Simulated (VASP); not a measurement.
# CSO: band edges, masses and strain, part 7 of 11

Wanted: where the band edges of CSO lie, how heavy the carriers are and how strain moves the gap. The start is a computed cell from the Materials Project.

VASP 6.6.1, plane waves and PAW; the level of theory is named at each step.

So far, least gap on mesh and path (eV): step 3 (bands on a dense mesh, PBEsol) 4.90; step 5 (bands with spin-orbit coupling, PBEsol, spin-orbit coupling) 4.91; step 8 (bands on the mesh of the strain series, PBEsol) 4.90; step 10 (bands of the strained cell, strain hydrostatic -0.5 %, PBEsol) 4.88.

## Step 12: Bands of the strained cell, strain hydrostatic 0.5 %

Level of this step: PBEsol; plane waves and PAW (C, S, O) (VASP).

INCAR

```
SYSTEM = CSO
PREC = Accurate
ENCUT = 520
EDIFF = 1E-06
NELM = 100
ISMEAR = 0
SIGMA = 0.02
LREAL = .FALSE.
ALGO = Normal
GGA = PS
NBANDS = 21
LORBIT = 11
LWAVE = .FALSE.
LCHARG = .FALSE.
KPAR = 4
ISIF = 2
```

POSCAR

```
CSO
1.0
    2.6137195800     -3.6460003050      0.0000000000
    2.6137195800      3.6460003050      0.0000000000
   -0.9356449500      0.0000000000      4.1623311150
C S O
1 1 1
Direct
    0.5802336460      0.5802336460      0.2483154188
    0.3147984527      0.3147984527      0.9973556436
    0.7807789014      0.7807789014      0.4376079375
```

KPOINTS

```
Automatic mesh
0
Gamma
8 8 8
0 0 0
```

KPOINTS_OPT

```
Line mode
16
Line-mode
Reciprocal
  0.00000000   0.00000000   0.00000000 GAMMA
  0.37847676   0.37847676  -0.54599140 Y

  0.37847676   0.37847676  -0.54599140 Y
  0.43642187   0.43642187  -0.47724065 F

  0.43642187   0.43642187  -0.47724065 F
  0.32053166   0.32053166   0.38525784 H

  0.32053166   0.32053166   0.38525784 H
  0.00000000   0.00000000   0.50000000 Z

  0.00000000   0.00000000   0.50000000 Z
  0.50000000  -0.50000000   0.50000000 I

  0.50000000  -0.50000000   0.50000000 I
  0.56357813  -0.43642187   0.47724065 F1

  0.67946834  -0.32053166  -0.38525784 H1
  0.62152324  -0.37847676  -0.45400860 Y1

  0.62152324  -0.37847676  -0.45400860 Y1
  0.50000000  -0.50000000   0.00000000 X

  0.50000000  -0.50000000   0.00000000 X
  0.00000000   0.00000000   0.00000000 GAMMA

  0.00000000   0.00000000   0.00000000 GAMMA
  0.50000000   0.00000000  -0.50000000 N

  0.50000000   0.00000000   0.00000000 M
  0.00000000   0.00000000   0.00000000 GAMMA
```

The projector-augmented-wave data sets are C, S and O (PBE family, release 64).

The run is started by

```sh
$ mpirun -np 4 vasp_std
```

Log:

```text
[... set-up lines as in an earlier step ...]
 entering main loop
       N       E                     dE             d eps       ncg     rms          rms(c)
DAV:   1     0.728391800631E+02    0.72839E+02   -0.65710E+03  6300   0.630E+02
DAV:   2    -0.160644967558E+02   -0.88904E+02   -0.83631E+02  8314   0.153E+02
DAV:   3    -0.217333516606E+02   -0.56689E+01   -0.56123E+01  7828   0.388E+01
DAV:   4    -0.217852620535E+02   -0.51910E-01   -0.51891E-01  7924   0.441E+00
[...]
DAV:  12    -0.205711107980E+02   -0.63132E-04   -0.35516E-05  7283   0.344E-02    0.119E-02
DAV:  13    -0.205711197307E+02   -0.89327E-05   -0.74826E-06  8052   0.143E-02    0.706E-03
DAV:  14    -0.205711202800E+02   -0.54933E-06   -0.33338E-07  6315   0.397E-03
   1 F= -.20571120E+02 E0= -.20571120E+02  d E =-.369169E-49
 Start KPOINTS_OPT (optional k-point list driver)
k-point batch [1-150\176]
       N       E                     dE             ncg
DAV:   1    -0.996627522410E+04   -0.76365E+05     6300
DAV:   2    -0.223019570849E+05   -0.12336E+05     8326
DAV:   3    -0.230940102145E+05   -0.79205E+03     7802
DAV:   4    -0.231011775294E+05   -0.71673E+01     7781
DAV:   5    -0.231012734203E+05   -0.95891E-01     7919
DAV:   6    -0.231012753155E+05   -0.18952E-02     8098
DAV:   7    -0.231012753607E+05   -0.45162E-04     7865
DAV:   8    -0.231012753617E+05   -0.99171E-06     5053
k-point batch [151-176\176]
       N       E                     dE             ncg
DAV:   1     0.537955034015E+05   -0.82052E+04     1092
DAV:   2     0.515587224576E+05   -0.22368E+04     1414
DAV:   3     0.514072692400E+05   -0.15145E+03     1345
DAV:   4     0.514058359616E+05   -0.14333E+01     1312
DAV:   5     0.514058170635E+05   -0.18898E-01     1398
DAV:   6     0.514058166958E+05   -0.36768E-03     1410
DAV:   7     0.514058166872E+05   -0.86030E-05     1406
DAV:   8     0.514058166870E+05   -0.18546E-06      888
```

The job ended after 39 s (4 MPI ranks of Intel Xeon 6975P-C (Granite Rapids), shared host; peak memory 1.8 GiB; 2.1 min of CPU time).

OUTCAR, selected parts (step 12):

```text
  Total        0.0092256     -0.1112473     -0.0716178      0.0000000      0.0000000     -0.0263918
  in kB        0.1863222     -2.2467660     -1.4464026      0.0000000      0.0000000     -0.5330117
  external PRESSURE =      -1.1689488 kB  Pullay stress =       0.0000000 kB

 POSITION                                       TOTAL-FORCE (eV/Angst)
 -----------------------------------------------------------------------------------
      2.80080      0.00000      1.03357        -0.000710      0.000000     -0.000505
      0.71242      0.00000      4.15132        -0.000034      0.000000     -0.001299
      3.67203      0.00000      1.82147         0.000744      0.000000      0.001803
 -----------------------------------------------------------------------------------
    total drift:                               -0.000659     -0.000000     -0.000418

  FREE ENERGIE OF THE ION-ELECTRON SYSTEM (eV)
  ---------------------------------------------------
  free  energy   TOTEN  =       -20.5711202800 eV

  energy  without entropy=      -20.5711202800  energy(sigma->0) =      -20.57112028

[... 2 parts as in an earlier step ...]

[... 1 further part left out ...]
[key lines of the parts left out:]
E-fermi :  -2.6791
```

The electronic bands at the labelled points (eV, zero at the valence-band top; v1 is the highest filled band, c1 the lowest empty one):

| point | v4 | v3 | v2 | v1 | c1 | c2 | c3 | c4 |
| --- | --- | --- | --- | --- | --- | --- | --- | --- |
| Γ | -4.12 | -3.94 | -0.16 | -0.05 | 4.99 | 5.03 | 5.61 | 8.52 |
| Y | -4.39 | -4.18 | -0.31 | -0.27 | 5.34 | 5.48 | 7.41 | 9.16 |
| F | -4.40 | -4.35 | -0.42 | -0.41 | 5.57 | 5.72 | 7.77 | 9.15 |
| H | -4.37 | -4.04 | -0.19 | -0.11 | 5.15 | 5.26 | 7.21 | 9.20 |
| Z | -4.23 | -4.16 | -0.46 | 0.00 | 5.24 | 5.66 | 7.92 | 8.51 |
| I | -4.41 | -4.34 | -0.48 | -0.43 | 5.62 | 5.78 | 7.83 | 9.11 |
| F1 | -4.40 | -4.35 | -0.42 | -0.41 | 5.57 | 5.72 | 7.77 | 9.15 |
| jump to H1 | -4.37 | -4.04 | -0.19 | -0.11 | 5.15 | 5.26 | 7.21 | 9.20 |
| Y1 | -4.39 | -4.18 | -0.31 | -0.27 | 5.34 | 5.48 | 7.41 | 9.16 |
| X | -4.16 | -3.98 | -0.20 | -0.17 | 4.96 | 5.24 | 7.10 | 9.14 |
| Γ | -4.12 | -3.94 | -0.16 | -0.05 | 4.99 | 5.03 | 5.61 | 8.52 |
| N | -4.26 | -4.05 | -0.15 | -0.05 | 5.04 | 5.30 | 7.18 | 8.63 |
| jump to M | -4.27 | -4.15 | -0.37 | 0.00 | 5.15 | 5.48 | 7.94 | 8.62 |
| Γ | -4.12 | -3.94 | -0.16 | -0.05 | 4.99 | 5.03 | 5.61 | 8.52 |

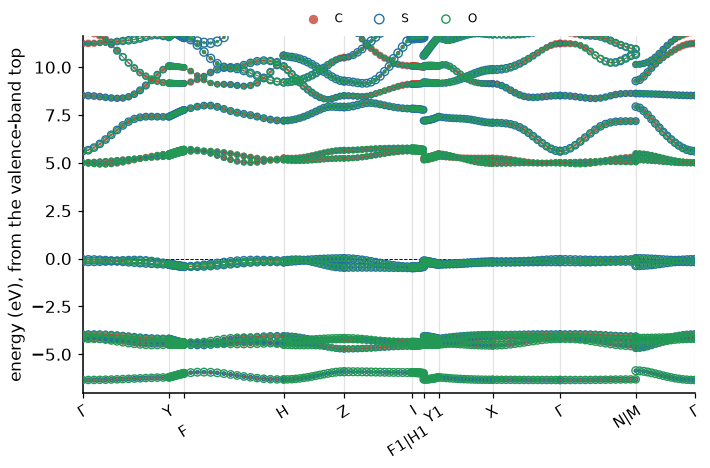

Electronic bands along the path; dots are coloured as in the legend, and their area grows with the weight.

The path shows an indirect gap of 4.92 eV (valence top at M, conduction bottom between Γ and Y). The least direct gap is 5.00 eV.

## Step 13: Strained cell, atoms relaxed, strain along x -0.5 %

Changes to INCAR since step 12:

```diff
@@ -10,3 +10,3 @@
 GGA = PS
-NBANDS = 21
+NBANDS = 14
 LORBIT = 11
@@ -15,2 +15,5 @@
 KPAR = 4
+IBRION = 2
+NSW = 30
 ISIF = 2
+EDIFFG = -0.003
```

POSCAR

```
CSO
1.0
    2.5877124200     -3.6278610000      0.0000000000
    2.5877124200      3.6278610000      0.0000000000
   -0.9263350500      0.0000000000      4.1416230000
C S O
1 1 1
Direct
    0.5803402995      0.5803402995      0.2484106748
    0.3135718326      0.3135718326      0.9962053842
    0.7818988679      0.7818988679      0.4386629410
```

KPOINTS is that of step 12.

The run is started by

```sh
$ mpirun -np 4 vasp_std
```

Log:

```text
[... set-up lines as in an earlier step ...]
 entering main loop
       N       E                     dE             d eps       ncg     rms          rms(c)
DAV:   1     0.863813556655E+02    0.86381E+02   -0.70233E+03  4200   0.947E+02
DAV:   2    -0.143637177937E+02   -0.10075E+03   -0.94487E+02  5968   0.205E+02
DAV:   3    -0.217181029692E+02   -0.73544E+01   -0.73051E+01  5070   0.610E+01
DAV:   4    -0.218026573384E+02   -0.84554E-01   -0.84520E-01  5058   0.781E+00
[...]
DAV:  12    -0.205697995523E+02   -0.61581E-04   -0.41033E-05  4776   0.526E-02    0.991E-03
DAV:  13    -0.205698099491E+02   -0.10397E-04   -0.91129E-06  5268   0.213E-02    0.399E-03
DAV:  14    -0.205698102855E+02   -0.33635E-06   -0.23607E-07  3900   0.504E-03
   1 F= -.20569810E+02 E0= -.20569810E+02  d E =-.205698E+02
[...]
2 F= -.20555524E+02 E0= -.20555524E+02  d E =0.142866E-01
[...]
3 F= -.20570532E+02 E0= -.20570532E+02  d E =-.722176E-03
[...]
4 F= -.20567496E+02 E0= -.20567496E+02  d E =0.303643E-02
[...]
5 F= -.20570788E+02 E0= -.20570788E+02  d E =-.255727E-03
[...]
reached required accuracy - stopping structural energy minimisation
```

Run time: 49 s. Hardware: 4 MPI ranks; peak memory 1.2 GiB.

OUTCAR, selected parts (step 13):

```text
  Total        0.0428148     -0.1113302     -0.0473745      0.0000000      0.0000000     -0.0156880
  in kB        0.8821391     -2.2938044     -0.9760869      0.0000000      0.0000000     -0.3232293
  external PRESSURE =      -0.7959174 kB  Pullay stress =       0.0000000 kB

 POSITION                                       TOTAL-FORCE (eV/Angst)
 -----------------------------------------------------------------------------------
      2.77361      0.00000      1.02905        -0.000559      0.000000      0.001098
      0.69723      0.00000      4.12331         0.000245      0.000000     -0.001787
      3.64291      0.00000      1.81915         0.000314      0.000000      0.000689
 -----------------------------------------------------------------------------------
    total drift:                                0.000360     -0.000000      0.000158

  FREE ENERGIE OF THE ION-ELECTRON SYSTEM (eV)
  ---------------------------------------------------
  free  energy   TOTEN  =       -20.5707881884 eV

  energy  without entropy=      -20.5707881884  energy(sigma->0) =      -20.57078819

[... 2 parts as in an earlier step ...]

[... 2 further parts left out ...]
[key lines of the parts left out:]
E-fermi :  -2.6532
```

The steps of the relaxation:

| step | energy less that of the first step (eV) | largest force (eV/Å) |
| --- | --- | --- |
| 1 | 0.0000 | 0.3319 |
| 2 | 0.0143 | 1.6261 |
| 3 | -0.0007 | 0.1858 |
| 4 | 0.0023 | 0.6613 |
| 5 | -0.0010 | 0.0018 |

The relaxation ends 0.3 meV an atom lower, with a largest force of 0.0018 eV/Å.

## Step 14: Bands of the strained cell, strain along x -0.5 %

Changes to INCAR since step 13:

```diff
@@ -10,3 +10,3 @@
 GGA = PS
-NBANDS = 14
+NBANDS = 21
 LORBIT = 11
@@ -15,5 +15,2 @@
 KPAR = 4
-IBRION = 2
-NSW = 30
 ISIF = 2
-EDIFFG = -0.003
```

POSCAR

```
CSO
1.0
    2.5877124200     -3.6278610000      0.0000000000
    2.5877124200      3.6278610000      0.0000000000
   -0.9263350500      0.0000000000      4.1416230000
C S O
1 1 1
Direct
    0.5803920571      0.5803920571      0.2484648936
    0.3129161712      0.3129161712      0.9955790375
    0.7825027717      0.7825027717      0.4392350689
```

KPOINTS is that of step 13.

KPOINTS_OPT

```
Line mode
16
Line-mode
Reciprocal
  0.00000000   0.00000000   0.00000000 GAMMA
  0.37719521   0.37719521  -0.54553264 Y

  0.37719521   0.37719521  -0.54553264 Y
  0.43456231   0.43456231  -0.47657497 F

  0.43456231   0.43456231  -0.47657497 F
  0.31982811   0.31982811   0.38550969 H

  0.31982811   0.31982811   0.38550969 H
  0.00000000   0.00000000   0.50000000 Z

  0.00000000   0.00000000   0.50000000 Z
  0.50000000  -0.50000000   0.50000000 I

  0.50000000  -0.50000000   0.50000000 I
  0.56543769  -0.43456231   0.47657497 F1

  0.68017189  -0.31982811  -0.38550969 H1
  0.62280479  -0.37719521  -0.45446736 Y1

  0.62280479  -0.37719521  -0.45446736 Y1
  0.50000000  -0.50000000   0.00000000 X

  0.50000000  -0.50000000   0.00000000 X
  0.00000000   0.00000000   0.00000000 GAMMA

  0.00000000   0.00000000   0.00000000 GAMMA
  0.50000000   0.00000000  -0.50000000 N

  0.50000000   0.00000000   0.00000000 M
  0.00000000   0.00000000   0.00000000 GAMMA
```

The run is started by

```sh
$ mpirun -np 4 vasp_std
```

Log:

```text
[... set-up lines as in an earlier step ...]
 entering main loop
       N       E                     dE             d eps       ncg     rms          rms(c)
DAV:   1     0.725318421191E+02    0.72532E+02   -0.65891E+03  6300   0.630E+02
DAV:   2    -0.161698284327E+02   -0.88702E+02   -0.83524E+02  8330   0.155E+02
DAV:   3    -0.217310197047E+02   -0.55612E+01   -0.55042E+01  7775   0.386E+01
DAV:   4    -0.217817138488E+02   -0.50694E-01   -0.50676E-01  7948   0.436E+00
[...]
DAV:  12    -0.205707789580E+02   -0.61284E-04   -0.34850E-05  7258   0.339E-02    0.116E-02
DAV:  13    -0.205707875695E+02   -0.86114E-05   -0.71800E-06  8033   0.140E-02    0.726E-03
DAV:  14    -0.205707881140E+02   -0.54451E-06   -0.33549E-07  6289   0.396E-03
   1 F= -.20570788E+02 E0= -.20570788E+02  d E =-.931836E-23
 Start KPOINTS_OPT (optional k-point list driver)
k-point batch [1-150\176]
       N       E                     dE             ncg
DAV:   1    -0.976377873660E+04   -0.75283E+05     6300
DAV:   2    -0.221000389779E+05   -0.12336E+05     8355
DAV:   3    -0.228849776302E+05   -0.78494E+03     7764
DAV:   4    -0.228920282754E+05   -0.70506E+01     7971
DAV:   5    -0.228921204787E+05   -0.92203E-01     7861
DAV:   6    -0.228921222674E+05   -0.17887E-02     8231
DAV:   7    -0.228921223094E+05   -0.42020E-04     7713
DAV:   8    -0.228921223103E+05   -0.91358E-06     5166
k-point batch [151-176\176]
       N       E                     dE             ncg
DAV:   1     0.537437410709E+05   -0.77756E+04     1100
DAV:   2     0.515061644934E+05   -0.22376E+04     1415
DAV:   3     0.513605717282E+05   -0.14559E+03     1340
DAV:   4     0.513592068257E+05   -0.13649E+01     1301
DAV:   5     0.513591887393E+05   -0.18086E-01     1380
DAV:   6     0.513591883938E+05   -0.34557E-03     1377
DAV:   7     0.513591883858E+05   -0.79559E-05     1396
DAV:   8     0.513591883856E+05   -0.17035E-06      899
```

Run time: 39 s. Hardware: 4 MPI ranks; peak memory 1.8 GiB.

OUTCAR, selected parts (step 14):

```text
  Total        0.0410687     -0.1110074     -0.0487474      0.0000000      0.0000000     -0.0176741
  in kB        0.8461627     -2.2871532     -1.0043717      0.0000000      0.0000000     -0.3641497
  external PRESSURE =      -0.8151207 kB  Pullay stress =       0.0000000 kB

 POSITION                                       TOTAL-FORCE (eV/Angst)
 -----------------------------------------------------------------------------------
      2.77361      0.00000      1.02905        -0.001172      0.000000      0.000526
      0.69723      0.00000      4.12331         0.001304      0.000000     -0.000791
      3.64291      0.00000      1.81915        -0.000132      0.000000      0.000265
 -----------------------------------------------------------------------------------
    total drift:                               -0.000373      0.000000     -0.000590

  FREE ENERGIE OF THE ION-ELECTRON SYSTEM (eV)
  ---------------------------------------------------
  free  energy   TOTEN  =       -20.5707881140 eV

  energy  without entropy=      -20.5707881140  energy(sigma->0) =      -20.57078811

[... 2 parts as in an earlier step ...]

[... 1 further part left out ...]
[key lines of the parts left out:]
E-fermi :  -2.6554
```

The electronic bands at the labelled points (eV, zero at the valence-band top; v1 is the highest filled band, c1 the lowest empty one):

| point | v4 | v3 | v2 | v1 | c1 | c2 | c3 | c4 |
| --- | --- | --- | --- | --- | --- | --- | --- | --- |
| Γ | -4.11 | -3.92 | -0.17 | -0.04 | 4.96 | 5.01 | 5.62 | 8.52 |
| Y | -4.40 | -4.17 | -0.32 | -0.28 | 5.33 | 5.48 | 7.41 | 9.18 |
| F | -4.41 | -4.36 | -0.44 | -0.43 | 5.57 | 5.73 | 7.78 | 9.17 |
| H | -4.39 | -4.03 | -0.19 | -0.11 | 5.13 | 5.25 | 7.21 | 9.22 |
| Z | -4.23 | -4.17 | -0.48 | 0.00 | 5.23 | 5.67 | 7.95 | 8.54 |
| I | -4.43 | -4.34 | -0.50 | -0.45 | 5.63 | 5.79 | 7.85 | 9.13 |
| F1 | -4.41 | -4.36 | -0.44 | -0.43 | 5.57 | 5.73 | 7.78 | 9.17 |
| jump to H1 | -4.39 | -4.03 | -0.19 | -0.11 | 5.13 | 5.25 | 7.21 | 9.22 |
| Y1 | -4.40 | -4.17 | -0.32 | -0.28 | 5.33 | 5.48 | 7.41 | 9.18 |
| X | -4.16 | -3.96 | -0.20 | -0.18 | 4.93 | 5.23 | 7.10 | 9.16 |
| Γ | -4.11 | -3.92 | -0.17 | -0.04 | 4.96 | 5.01 | 5.62 | 8.52 |
| N | -4.27 | -4.03 | -0.15 | -0.04 | 5.02 | 5.29 | 7.18 | 8.62 |
| jump to M | -4.28 | -4.15 | -0.39 | 0.00 | 5.14 | 5.49 | 7.98 | 8.66 |
| Γ | -4.11 | -3.92 | -0.17 | -0.04 | 4.96 | 5.01 | 5.62 | 8.52 |

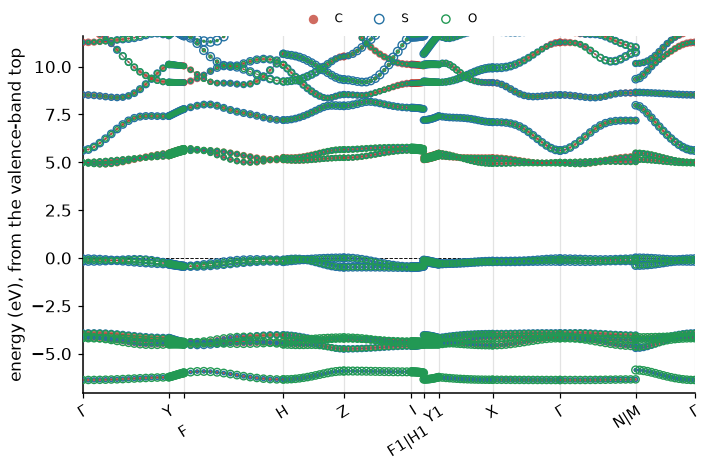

Electronic bands along the path; dots are coloured as in the legend, and their area grows with the weight.

On this path the gap is indirect, 4.90 eV, with the valence top at M and the conduction bottom between Γ and Y. The least direct gap is 4.97 eV.

## Step 15: Strained cell, atoms relaxed, strain along x 0.5 %

Changes to INCAR since step 14:

```diff
@@ -10,3 +10,3 @@
 GGA = PS
-NBANDS = 21
+NBANDS = 14
 LORBIT = 11
@@ -15,2 +15,5 @@
 KPAR = 4
+IBRION = 2
+NSW = 30
 ISIF = 2
+EDIFFG = -0.003
```

POSCAR

```
CSO
1.0
    2.6137195800     -3.6278610000      0.0000000000
    2.6137195800      3.6278610000      0.0000000000
   -0.9356449500      0.0000000000      4.1416230000
C S O
1 1 1
Direct
    0.5803402995      0.5803402995      0.2484106748
    0.3135718326      0.3135718326      0.9962053842
    0.7818988679      0.7818988679      0.4386629410
```

KPOINTS is that of step 14.

The run is started by

```sh
$ mpirun -np 4 vasp_std
```

Log:

```text
[... set-up lines as in an earlier step ...]
 entering main loop
       N       E                     dE             d eps       ncg     rms          rms(c)
DAV:   1     0.860526155014E+02    0.86053E+02   -0.70405E+03  4200   0.948E+02
DAV:   2    -0.141956074843E+02   -0.10025E+03   -0.94314E+02  6022   0.203E+02
DAV:   3    -0.216737786117E+02   -0.74782E+01   -0.74322E+01  4962   0.614E+01
DAV:   4    -0.217591001275E+02   -0.85322E-01   -0.85286E-01  5202   0.785E+00
[...]
DAV:  12    -0.205705277165E+02   -0.59573E-04   -0.39727E-05  4842   0.520E-02    0.106E-02
DAV:  13    -0.205705392363E+02   -0.11520E-04   -0.10234E-05  5106   0.225E-02    0.415E-03
DAV:  14    -0.205705395412E+02   -0.30491E-06   -0.22904E-07  4062   0.490E-03
   1 F= -.20570540E+02 E0= -.20570540E+02  d E =-.205705E+02
[...]
2 F= -.20555188E+02 E0= -.20555188E+02  d E =0.153518E-01
[...]
3 F= -.20571292E+02 E0= -.20571292E+02  d E =-.752563E-03
[...]
4 F= -.20567999E+02 E0= -.20567999E+02  d E =0.329293E-02
[...]
5 F= -.20571562E+02 E0= -.20571562E+02  d E =-.269581E-03
[...]
reached required accuracy - stopping structural energy minimisation
```

Run time: 48 s. Hardware: 4 MPI ranks; peak memory 1.2 GiB.

From OUTCAR (step 15):

```text
  Total        0.0113657     -0.1142271     -0.0683123      0.0000000      0.0000000     -0.0229890
  in kB        0.2318435     -2.3300727     -1.3934753      0.0000000      0.0000000     -0.4689429
  external PRESSURE =      -1.1639015 kB  Pullay stress =       0.0000000 kB

 POSITION                                       TOTAL-FORCE (eV/Angst)
 -----------------------------------------------------------------------------------
      2.80100      0.00000      1.02861        -0.000421      0.000000      0.000069
      0.71005      0.00000      4.12853         0.000708      0.000000     -0.001091
      3.67420      0.00000      1.81436        -0.000287      0.000000      0.001022
 -----------------------------------------------------------------------------------
    total drift:                               -0.000943      0.000000     -0.000769

  FREE ENERGIE OF THE ION-ELECTRON SYSTEM (eV)
  ---------------------------------------------------
  free  energy   TOTEN  =       -20.5715616853 eV

  energy  without entropy=      -20.5715616853  energy(sigma->0) =      -20.57156169

[... 2 parts as in an earlier step ...]

[... 2 further parts left out ...]
[key lines of the parts left out:]
E-fermi :  -2.7162
```

Relaxation path:

| step | energy less that of the first step (eV) | largest force (eV/Å) |
| --- | --- | --- |
| 1 | 0.0000 | 0.3322 |
| 2 | 0.0154 | 1.8358 |
| 3 | -0.0008 | 0.1896 |
| 4 | 0.0025 | 0.7089 |
| 5 | -0.0010 | 0.0013 |

The relaxation ends 0.3 meV an atom lower, with a largest force of 0.0013 eV/Å.

[end of part 7 of 11]

[Lines on the potential files, build, host, timing and source positions are cut from VASP's logs without a mark.]

[Logs are printed without paths, hosts, clocks, repeated set-up lines and the standing remarks that a program may print on its own settings, such as how far it seeks lower states.]

[Hosts, paths, dates, database ids (printed as entryN), source tags and the programs' standing remarks are cut or masked in the printed files.]

[In band tables of VASP the shares of atoms and orbitals are scaled to a sum of 1 inside the atoms' spheres.]
